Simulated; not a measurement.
**H_i (antibonding, by C) in C (Fd-3m), charge +1**

How does the lattice of C (Fd-3m) respond to H_i (antibonding, by C) at charge +1, and which states lie at the filling edge? The model is a cell of 128 host atoms with 1 H put in.

Main program and level: unnamed code; plane-wave PAW DFT, PBEsol; relaxation and single points of a defect supercell at fixed charge in a uniform background.

### 1. The starting structure

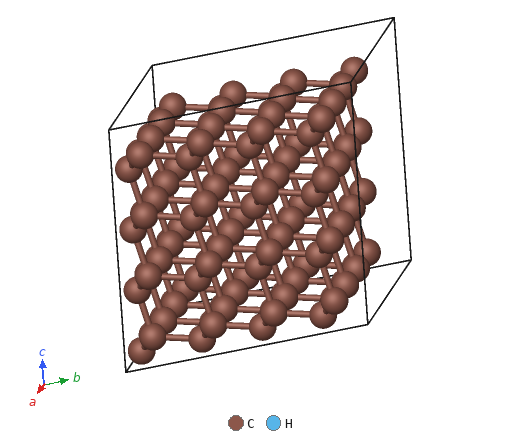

Start, viewed slightly off an axis; carbon brown, hydrogen blue. H lies hidden behind other atoms in this view.

The cell holds 129 atoms: 128 C and 1 H. Cell: a = 9.750 Å, b = 9.750 Å, c = 9.750 Å, α = 60.0°, β = 60.0°, γ = 60.0°. It derives from C (space group Fd-3m). Nearest the centre at fractional (0.634, 0.455, 0.455): H129 at 0.00 Å, C85 at 1.07 Å, C84 at 1.52 Å, C78 at 1.52 Å, C86 at 1.52 Å, C109 at 1.68 Å, C115 at 1.68 Å, C117 at 1.68 Å. The cell carries charge +1.

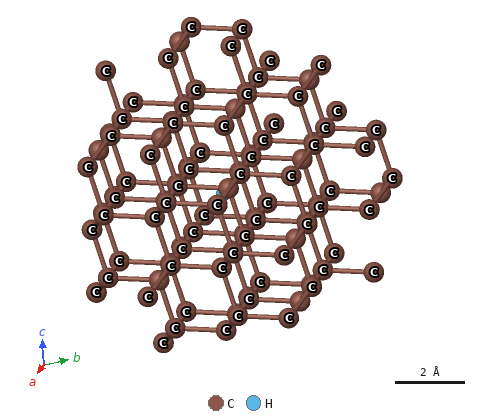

The atoms within 5 Å of the centre. H lies hidden behind other atoms in this view.

Known beforehand: the electronic dielectric constant, 5.87, and the static one, 5.87, from a response run on this crystal (DFPT, PBEsol) at that run's own cell.

The relaxed host is scaled by −3.0 % along all axes; the dielectric constants are those of the unstrained host.

The cell's shortest repeat is 9.8 Å.

### 2. Relaxing the atoms, PBEsol

Random displacements of about 0.05 Å break the site symmetry at the start, so that the relaxation can reach a distorted minimum if there is one. Forces are taken at one point at (¼, ¼, ¼). The cell holds 1 electron fewer than the neutral one, with a uniform background that keeps it neutral on the whole.

qp1.relax/input.yaml reads:

```yaml
crystal:
  lattice:
    - [0.0, 6.89429801, 6.89429801]
    - [6.89429801, 0.0, 6.89429801]
    - [6.89429801, 6.89429801, 0.0]
  atoms:
    - { symbol: C, position: [0.0, 0.0, 0.0] }
    - { symbol: C, position: [0.0625, 0.0625, 0.0625] }
[... 8 atom lines left out ...]
    - { symbol: C, position: [0.0, 0.25, 0.25] }
    - { symbol: C, position: [0.0625, 0.3125, 0.3125] }
    - { symbol: C, position: [0.0, 0.25, 0.5] }
[... 5 atom lines left out ...]
    - { symbol: C, position: [0.0, 0.5, 0.25] }
[... 26 atom lines left out ...]
    - { symbol: C, position: [0.3125, 0.3125, 0.5625] }
[... 1 atom line left out ...]
    - { symbol: C, position: [0.3125, 0.3125, 0.8125] }
[... 3 atom lines left out ...]
    - { symbol: C, position: [0.3125, 0.5625, 0.3125] }
    - { symbol: C, position: [0.25, 0.5, 0.5] }
    - { symbol: C, position: [0.3125, 0.5625, 0.5625] }
    - { symbol: C, position: [0.25, 0.5, 0.75] }
    - { symbol: C, position: [0.3125, 0.5625, 0.8125] }
[... 3 atom lines left out ...]
    - { symbol: C, position: [0.3125, 0.8125, 0.3125] }
    - { symbol: C, position: [0.25, 0.75, 0.5] }
    - { symbol: C, position: [0.3125, 0.8125, 0.5625] }
[... 7 atom lines left out ...]
    - { symbol: C, position: [0.5625, 0.0625, 0.5625] }
[... 1 atom line left out ...]
    - { symbol: C, position: [0.5625, 0.0625, 0.8125] }
[... 3 atom lines left out ...]
    - { symbol: C, position: [0.5625, 0.3125, 0.3125] }
    - { symbol: C, position: [0.5, 0.25, 0.5] }
    - { symbol: C, position: [0.5625, 0.3125, 0.5625] }
    - { symbol: C, position: [0.5, 0.25, 0.75] }
    - { symbol: C, position: [0.5625, 0.3125, 0.8125] }
[... 1 atom line left out ...]
    - { symbol: C, position: [0.5625, 0.5625, 0.0625] }
    - { symbol: C, position: [0.5, 0.5, 0.25] }
    - { symbol: C, position: [0.5625, 0.5625, 0.3125] }
    - { symbol: C, position: [0.5, 0.5, 0.5] }
    - { symbol: C, position: [0.5625, 0.5625, 0.5625] }
    - { symbol: C, position: [0.5, 0.5, 0.75] }
    - { symbol: C, position: [0.5625, 0.5625, 0.8125] }
[... 1 atom line left out ...]
    - { symbol: C, position: [0.5625, 0.8125, 0.0625] }
    - { symbol: C, position: [0.5, 0.75, 0.25] }
    - { symbol: C, position: [0.5625, 0.8125, 0.3125] }
    - { symbol: C, position: [0.5, 0.75, 0.5] }
[... 8 atom lines left out ...]
    - { symbol: C, position: [0.8125, 0.0625, 0.5625] }
[... 4 atom lines left out ...]
    - { symbol: C, position: [0.75, 0.25, 0.25] }
    - { symbol: C, position: [0.8125, 0.3125, 0.3125] }
    - { symbol: C, position: [0.75, 0.25, 0.5] }
    - { symbol: C, position: [0.8125, 0.3125, 0.5625] }
    - { symbol: C, position: [0.75, 0.25, 0.75] }
[... 2 atom lines left out ...]
    - { symbol: C, position: [0.8125, 0.5625, 0.0625] }
    - { symbol: C, position: [0.75, 0.5, 0.25] }
    - { symbol: C, position: [0.8125, 0.5625, 0.3125] }
    - { symbol: C, position: [0.75, 0.5, 0.5] }
    - { symbol: C, position: [0.8125, 0.5625, 0.5625] }
[... 4 atom lines left out ...]
    - { symbol: C, position: [0.75, 0.75, 0.25] }
[... 5 atom lines left out ...]
    - { symbol: H, position: [0.633796, 0.455401, 0.455401] }
  host:
    repeats: [4, 4, 4]
    atoms:
      - { symbol: C, position: [0.0, 0.0, 0.0] }
      - { symbol: C, position: [0.25, 0.25, 0.25] }
total_charge: 1
basis:
  ecutwfc: 420
  xc_grid: 2
hamiltonian:
  xc: pbesol
  pseudopotentials: { kind: paw, paw: { folder: soft_1 }, xc_functional: pbe }
kpoints:
  mp_grid: { grid: [1, 1, 1], shift: [0.25, 0.25, 0.25] }
scf:
  occupations: { method: fixed }
  max_iter: 80
output:
  forces: true
  charged_corrections:
    epsilon: 5.87
    static_epsilon: 5.87
    defect_position: [0.633796, 0.455401, 0.455401]
relax:
  f_tol: 0.02
  max_steps: 80
  random_displacement: { amplitude: 0.05, seed: 3149 }
checkpoint:
  write: "../qp1.relax.run"
  compress: false
  write_wavefunctions: true
  write_every: 100000
```

Command:

```console
> dft run input.yaml --threads 4 --pin off --max-ram 7536MiB --backend cpu --events-out ev --progress --plain --runs-dir out
```

Numbers of over 12 decimals in the logs are rounded to 6 here.

The program printed:

```text
[... repeated set-up lines and file paths are left out, and long positions are rounded to six places ...]
Engine: dft, aarch64-unknown-linux-gnu
Pseudopotentials: kind: paw
Pseudopotential: C, paw, valence charge 4, recommended cutoff 420 eV (normal), soft_1/C.paw
Pseudopotential: H, paw, valence charge 1, recommended cutoff 420 eV (normal), soft_1/H.paw
Functional definition: PBEsol
  exchange = pbesol_x
  correlation = pbesol_c
Crystal: 129 atoms, lattice volume = 655.391 Å³
Basis set: ecut = 420 eV, 12675 PW (Γ), exchange–correlation on 144×144×144 points (8 copies of the dense FFT grid, shifted against one another)
Bands: 385, of which v1, the nominal top of the filled ones, is band 256 counted from 1 (255 counted from 0)
Symmetry: 1 space group operations
k-points: 1
Non-local potential: C, projectors of the file, l = 0: 2, l = 1: 2, l = 2: 1
Non-local potential: H, projectors of the file, l = 0: 2, l = 1: 1
PAW form: soft (Blöchl's): semilocal exchange-correlation on the pseudo side does not see the compensation charge
PAW frozen core: C, regenerated for the run's functional, and the local potential with it (the file was generated under x = pbe(κ = 0.804, μ = 0.219515), c = pbe(β = 0.066725))
PAW one-centre angular grid: C, 110 points (default); XC on 64 Gauss nodes
PAW one-centre angular grid: H, 110 points (default); XC on 64 Gauss nodes
Initial density: superposition of atomic densities (chi_scale 0.1, normalization cell, long waves kept (reshape's long-wave potential 0.04 eV rms))
Initial wavefunctions: pseudopotential atomic-orbital guess
Functional: x = pbesol(κ = 0.804, μ = 0.123457), c = pbesol(β = 0.046)
SCF iter   1: F=—  HF=-31627.421891 eV  |F-HF|=—  |Δ(HF+E_count)|=         —  Δρ=1.65e-1  dr2=1.24e2  ethr=3.10e-3  ⟨swp⟩=4.0  Hψ=1305  notcnv=0  defer=123
preconditioner: auto → Resta (q_TF=auto, 2.618 Å⁻¹)  ε∞=4.2  [insulator: Δε(μ)=3.671 eV  Ē_g=18.398 eV  n_scr=180 (ndim 8)  ℏωp=32.8 eV  f_vac=0.000  ε∞_Penn≈4.2]
SCF iter   2: F=—  HF=-31592.093608 eV  |F-HF|=—  |Δ(HF+E_count)|=    3.53e1  Δρ=8.87e-2  dr2=3.68e1  ethr=3.10e-3  ⟨swp⟩=3.0  Hψ=658  notcnv=0  defer=122
SCF iter   3: F=—  HF=-31577.201247 eV  |F-HF|=—  |Δ(HF+E_count)|=    1.49e1  Δρ=7.16e-3  dr2=1.43e-1  ethr=3.10e-3  ⟨swp⟩=3.0  Hψ=529  notcnv=0  defer=126
SCF iter   4: F=—  HF=-31577.311081 eV  |F-HF|=—  |Δ(HF+E_count)|=   1.10e-1  Δρ=1.91e-3  dr2=1.58e-2  ethr=2.79e-5  ⟨swp⟩=3.0  Hψ=593  notcnv=0  defer=127
SCF iter   5: F=—  HF=-31577.313826 eV  |F-HF|=—  |Δ(HF+E_count)|=   2.75e-3  Δρ=2.66e-4  dr2=2.42e-4  ethr=3.09e-6  ⟨swp⟩=2.0  Hψ=522  notcnv=0  defer=127
SCF iter   6: F=—  HF=-31577.315043 eV  |F-HF|=—  |Δ(HF+E_count)|=   1.22e-3  Δρ=5.89e-5  dr2=1.26e-5  ethr=4.73e-8  ⟨swp⟩=2.0  Hψ=520  notcnv=0  defer=122
SCF iter   7: F=-31577.315047 eV  HF=-31577.315048 eV  |F-HF|=5.31e-7  |Δ(HF+E_count)|=   4.38e-6  Δρ=1.44e-5  dr2=1.00e-6  ethr=1.95e-9  ⟨swp⟩=4.0  Hψ=908  notcnv=0
SCF 1 converged in 7 iterations: F = -31577.315047 eV  dr2 = 1.00e-6
  greatest PAW one-centre occupation: 0.675 electrons in one spin orbital (limit 2), on the C atom at site 85 (counted from 0), in its partial waves of l = 0
relax step   1: F+E_penalty+E_count = -31577.31504716 eV  Δ(F+E_penalty+E_count) = +0.000e0 eV  max|allowed force component| = 4.685e0 eV/Å  Δτ_max = 0.0000 Å  (7 SCF iters, dr2 threshold 1.00e-5 eV, accepted)
[... the SCF cycles and remarks between the steps are left out from here to the last step ...]
relax step   2: F+E_penalty+E_count = -31584.68046372 eV  Δ(F+E_penalty+E_count) = -7.365e0 eV  max|allowed force component| = 2.209e0 eV/Å  Δτ_max = 0.0534 Å  (5 SCF iters, dr2 threshold 1.00e-4 eV, accepted)
relax step   3: F+E_penalty+E_count = -31586.51511947 eV  Δ(F+E_penalty+E_count) = -1.835e0 eV  max|allowed force component| = 9.238e-1 eV/Å  Δτ_max = 0.2000 Å  (5 SCF iters, dr2 threshold 1.00e-4 eV, accepted)
relax step   4: F+E_penalty+E_count = -31586.69380987 eV  Δ(F+E_penalty+E_count) = -1.787e-1 eV  max|allowed force component| = 1.103e0 eV/Å  Δτ_max = 0.2000 Å  (4 SCF iters, dr2 threshold 1.00e-4 eV, accepted)
relax step   5: F+E_penalty+E_count = -31586.84303427 eV  Δ(F+E_penalty+E_count) = -1.492e-1 eV  max|allowed force component| = 1.048e0 eV/Å  Δτ_max = 0.1911 Å  (4 SCF iters, dr2 threshold 1.00e-4 eV, accepted)
relax step   6: F+E_penalty+E_count = -31586.90855578 eV  Δ(F+E_penalty+E_count) = -6.552e-2 eV  max|allowed force component| = 1.527e-1 eV/Å  Δτ_max = 0.0975 Å  (4 SCF iters, dr2 threshold 1.00e-4 eV, accepted)
relax step   7: F+E_penalty+E_count = -31586.91041718 eV  Δ(F+E_penalty+E_count) = -1.861e-3 eV  max|allowed force component| = 5.423e-2 eV/Å  Δτ_max = 0.0332 Å  (4 SCF iters, dr2 threshold 1.46e-6 eV, accepted)
relax step   8: F+E_penalty+E_count = -31586.90876403 eV  Δ(F+E_penalty+E_count) = +1.653e-3 eV  max|allowed force component| = 5.730e-2 eV/Å  Δτ_max = 0.0116 Å  (5 SCF iters, rejected (line search))
SCF iter   1: F=—  HF=-31586.910227 eV  |F-HF|=—  |Δ(HF+E_count)|=         —  Δρ=3.90e-4  dr2=5.94e-4  ethr=1.18e-6  ⟨swp⟩=5.0  Hψ=728  notcnv=0  defer=127
SCF iter   2: F=—  HF=-31586.910027 eV  |F-HF|=—  |Δ(HF+E_count)|=   1.99e-4  Δρ=1.99e-4  dr2=1.39e-4  ethr=1.16e-7  ⟨swp⟩=2.0  Hψ=394  notcnv=0  defer=127
SCF iter   3: F=—  HF=-31586.909944 eV  |F-HF|=—  |Δ(HF+E_count)|=   8.34e-5  Δρ=1.59e-5  dr2=1.26e-6  ethr=2.72e-8  ⟨swp⟩=2.0  Hψ=518  notcnv=0  defer=123
SCF iter   4: F=—  HF=-31586.911011 eV  |F-HF|=—  |Δ(HF+E_count)|=   1.07e-3  Δρ=3.95e-6  dr2=5.42e-8  ethr=1.95e-11  ⟨swp⟩=5.0  Hψ=1041  notcnv=0
SCF iter   5: F=-31586.911011 eV  HF=-31586.911011 eV  |F-HF|=1.02e-9  |Δ(HF+E_count)|=  6.18e-10  Δρ=7.54e-7  dr2=2.61e-9  ethr=1.06e-11  ⟨swp⟩=2.0  Hψ=907  notcnv=0
SCF 9 converged in 5 iterations: F = -31586.911011 eV  dr2 = 2.61e-9
relax step   9: F+E_penalty+E_count = -31586.91101077 eV  Δ(F+E_penalty+E_count) = -5.936e-4 eV  max|allowed force component| = 1.976e-2 eV/Å  Δτ_max = 0.0057 Å  (5 SCF iters, accepted)
NSCF: frozen V_eff on 1 k-points
the band table was solved once a step of the walk had ended and its energy, with any forces and stress, was formed, with the checks that follow a solve (1832 applications of the Hamiltonian). They found nothing against the state; [...]
SCF converged after 5 iterations
Free energy (F): -31586.911011 eV
Harris-Foulkes:  -31586.911011 eV  (|F-HF|=1.02e-9)
Internal energy: -31586.911011 eV  (E = F + TS)
E sigma→0 (E₀):  -31586.911011 eV
Fermi energy:    15.067076 eV
--- Per-component energies (eV) ---
  E_band       = 2871.275763
  E_kinetic    = 11954.677617
  E_local      = -6520.101432  (includes V_loc(G=0)·N_el)
  E_nonlocal   = 2991.794836
  E_hartree    = 1578.029825
  E_xc         = -6180.821980
  E_vxc        = -7663.785057  (∫ρ·V_xc dr)
  E_paw        = -12338.541605  (= ΣΔE_a)
  E_vpaw       = -1047.371594  (= ΣTr[D̂ρ^β])
  E_aug_tail   = 0.001751  (compensation charges beyond the density's cutoff)
  E_ewald      = -23074.650885
  E_core_change = 2.700862  (= ΣΔE_core)
  E_smearing   = -0.000000  (= −TS)
  E_closure    = 0.000000  (closes the sum)
  E_deformation_potential = 23.942153  (in the stress; not in F)
  Σ components = -31586.911011   (vs F -31586.911011, Δ=0.00e0)
--- Forces (eV/Å), atoms counted from 1 ---
  atom   1  C     -0.00032068    -0.00083664     0.00232368
  atom   2  C      0.00082067    -0.00111231     0.00110873
  [... 75 atoms left out ...]
  atom  78  C      0.00238005     0.00204615    -0.00229309
  [... 5 atoms left out ...]
  atom  84  C      0.00953664     0.00790067     0.00251053
  atom  85  C      0.00807105     0.00659113     0.01448217
  atom  86  C     -0.01975882    -0.00181166     0.00706058
  [... 21 atoms left out ...]
  atom 108  C     -0.00309991    -0.00120453     0.00428919
  atom 109  C      0.00239108     0.00574151    -0.00135655
  atom 110  C     -0.00441677     0.00464441    -0.00265680
  [... 4 atoms left out ...]
  atom 115  C     -0.00199272    -0.00062173     0.00474594
  [... 1 atom left out ...]
  atom 117  C      0.00900528    -0.01113084    -0.00986688
  [... 11 atoms left out ...]
  atom 129  H      0.00849107    -0.00358170    -0.01222205
  max |Σ_I F_I| component: 1.96e-5 eV/Å
--- Charged-cell corrections in eV (Makov–Payne, q = +1.000 e, ε = 5.870) ---
  F (periodic)     = -31586.911011  (uncorrected; the corrections below are reported, never added to it)
  E_corr1          = +0.407840  (monopole, q²α_M/2εL)
  F Makov-Payne    = -31586.503171  (F + E_corr1; no measured alignment; for a localised charge, not one spread in a band: unchecked)
  no potential alignment in this run, which stands beside a crystal: run the host's input off dft write-host-input, and read the two finished runs by dft place-levels (neither reads a slab, a wire or a sheet, whose cell leaves a vacuum)
--- Band table (eV) ---
  k-point 0: bands = ["-7.7835", "-6.8956", "-6.3779", "-6.0436", [... 377 left out ...] "26.8211", "26.9188", "26.9452", "26.9468"]
--- Relaxed structure (9 steps of the walk, 8 accepted, 0 SCFs on fresh bases) ---
  F+E_penalty+E_count = -31586.91101077 eV   max|allowed force component| = 1.976e-2 eV/Å
  atoms:
    - { symbol: C, position: [-0.000479, -0.000227, 0.000268] }
    - { symbol: C, position: [0.062064, 0.062319, 0.062811] }
    [... 75 atoms left out ...]
    - { symbol: C, position: [0.561676, 0.310091, 0.563796] }
    [... 5 atoms left out ...]
    - { symbol: C, position: [0.561145, 0.562928, 0.307934] }
    - { symbol: C, position: [0.494130, 0.495938, 0.500724] }
    - { symbol: C, position: [0.561417, 0.566240, 0.568229] }
    [... 21 atoms left out ...]
    - { symbol: C, position: [0.812337, 0.311901, 0.312428] }
    - { symbol: C, position: [0.749467, 0.250118, 0.500060] }
    - { symbol: C, position: [0.812552, 0.311800, 0.563588] }
    [... 4 atoms left out ...]
    - { symbol: C, position: [0.750984, 0.499178, 0.248113] }
    [... 1 atom left out ...]
    - { symbol: C, position: [0.754527, 0.499137, 0.501147] }
    [... 11 atoms left out ...]
    - { symbol: H, position: [0.621626, 0.530496, 0.441713] }
```

The job ended after 1.9 min (4 threads of Arm Neoverse V1, shared host; peak memory 1.8 GiB; 6.8 min of CPU time).

Step by step:

```csv
step,energy less that of the first step (eV),largest force component (eV/Å)
1,0.0000,4.6847
2,-7.3654,2.2088
3,-9.2001,0.9238
4,-9.3788,1.1033
5,-9.5280,1.0478
6,-9.5935,0.1527
7,-9.5954,0.0542
8,-9.5937,0.0573
9,-9.5960,0.0198
```

Relaxation step 8 was tried and not accepted.

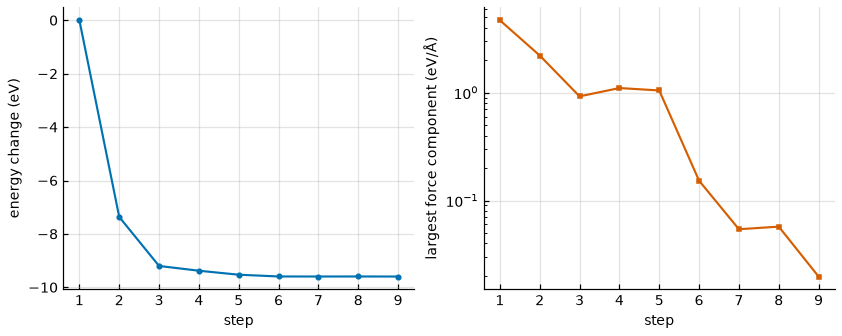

Energy and largest force along the relaxation.

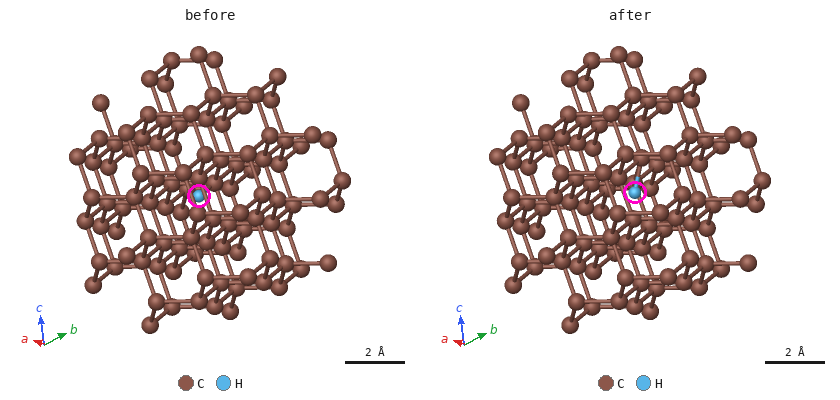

Before and after: the atoms that start within 5 Å of the centre. H129, which moves most, is ringed if it is among them.

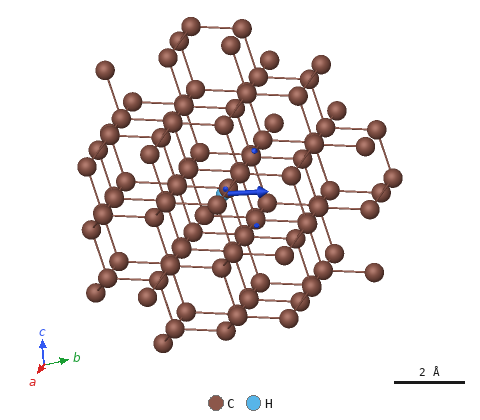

Displacements in the relaxation from the typed sites near the centre, exaggerated, the mean shift taken out; the longest in the cell stands for 0.63 Å.

The atoms that moved most (Å, from the sites as typed, ahead of the random displacement, the mean shift of all atoms taken out):

```csv
atom,dx,dy,dz,length
H129,0.419,-0.176,0.435,0.629
C85,-0.027,-0.033,-0.067,0.080
C86,0.061,0.035,0.020,0.073
C84,-0.033,-0.038,-0.005,0.051
C117,-0.002,0.042,0.027,0.049
C83,-0.021,-0.013,-0.017,0.030
C87,0.003,0.016,-0.021,0.027
C78,-0.012,0.006,-0.021,0.025
```

The largest force component ends at 0.0198 eV/Å, within the tolerance of 0.02 eV/Å. The energy fell by 9.60 eV, counted from the randomly displaced start.

Neighbours of H129 at the end:

```csv
atom,distance (Å)
C86,1.220
C85,1.225
C117,1.512
C84,1.523
C116,1.746
C115,1.749
C78,2.093
C93,2.096
```

(Continued in part 2 of 2.)

[Logs are printed without paths, hosts, clocks, repeated set-up lines and the standing remarks that a program may print on its own settings, such as how far it seeks lower states.]

[Hosts, paths, dates, database ids (printed as entryN), source tags and the programs' standing remarks are cut or masked in the printed files.]

[A defect's name tells the site on which it was built; relaxed atoms can leave that site.]

[For some hosts the program warned that the k-mesh of the response run may be too coarse for force constants and the static dielectric constant; such warnings are not shown here.]
